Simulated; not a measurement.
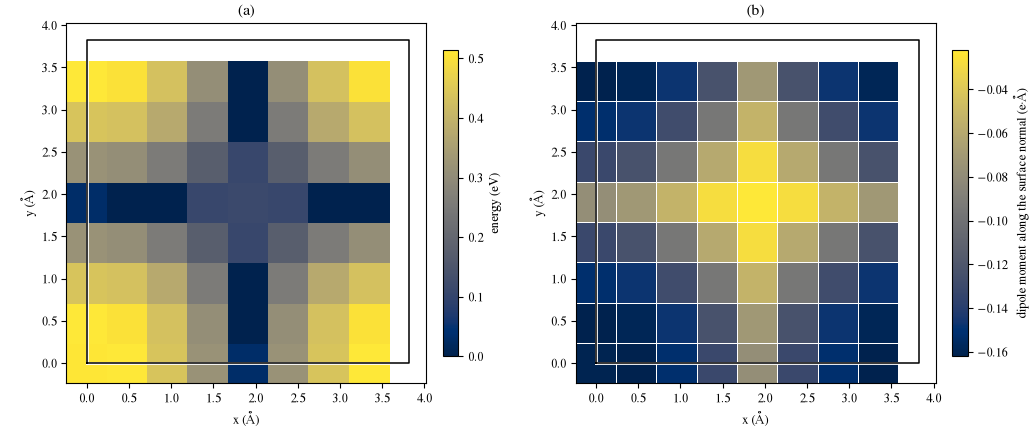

B on a two-dimensional sheet of SnO (4 atoms of substrate and one adsorbate in a 1 × 1 cell). B is moved over the surface cell; relaxed at each place: the height of the adsorbate's atoms; substrate rigid; the origin of the map has the adsorbate above Sn4. Places are given modulo a cell vector. The map is drawn in real space over the plane of the surface. Grid: 8 × 8 points; 15 points were computed and 49 follow by symmetry. Energies: eV, counted from the lowest grid point. The relaxed height changes by up to 0.9 Å between neighbouring points. The magnetic moment jumps between some neighbouring points. With one adsorbate in each 1 × 1 cell, its nearest image is 3.8 Å away, so neighbouring adsorbates interact. Computed with DFT PBE+D3(BJ), scalar-relativistic, plane waves, PAW. Settings: cutoff 420 eV, k-mesh 7×7×1, gaussian smearing 0.05 eV, spin-polarised.

Panel (a) is the energy; panel (b) is the computed dipole moment along the surface normal, in e·Å.

Drawn: one coloured cell a grid point, the outline of one cell of the plane.

How does the dipole moment along the surface normal vary over the map, and what is it at the lowest grid point?

It runs from −0.16 e·Å at (0/8, 1/8) of the cell vectors [nearest 1 Sn at 2.47 Å] to −0.02 e·Å at a fourfold hollow over a third-layer Sn atom, (4/8, 4/8) of the cell vectors. At the lowest grid point, (1/8, 4/8) of the cell vectors [nearest 1 O at 2.27 Å and 2 Sn at 2.23 Å], it is −0.07 e·Å.

| second ↓, first → | 0/8 | 1/8 | 2/8 | 3/8 | 4/8 | 5/8 | 6/8 | 7/8 |
| --- | --- | --- | --- | --- | --- | --- | --- | --- |
| 7/8 | −0.16 | −0.16 | −0.15 | −0.12 | −0.07 | −0.12 | −0.15 | −0.16 |
| 6/8 | −0.15 | −0.15 | −0.13 | −0.10 | −0.05 | −0.10 | −0.13 | −0.15 |
| 5/8 | −0.13 | −0.12 | −0.10 | −0.06 | −0.03 | −0.06 | −0.10 | −0.12 |
| 4/8 | −0.08 | −0.07 | −0.05 | −0.03 | −0.02 | −0.03 | −0.05 | −0.07 |
| 3/8 | −0.13 | −0.12 | −0.10 | −0.06 | −0.03 | −0.06 | −0.10 | −0.12 |
| 2/8 | −0.15 | −0.15 | −0.13 | −0.10 | −0.05 | −0.10 | −0.13 | −0.15 |
| 1/8 | −0.16 | −0.16 | −0.15 | −0.12 | −0.07 | −0.12 | −0.15 | −0.16 |
| 0/8 | −0.16 | −0.16 | −0.15 | −0.13 | −0.08 | −0.13 | −0.15 | −0.16 |

The run behind this (5 atoms in its input) took 18 min of wall time on one thread of Intel Xeon 6975P-C (Granite Rapids). Launch command: `dft run input.yaml --threads 1 --pin off --max-ram 3072MiB --backend cpu --events-out ev --progress --plain --runs-dir out`. The host was shared, and the program was a development build.
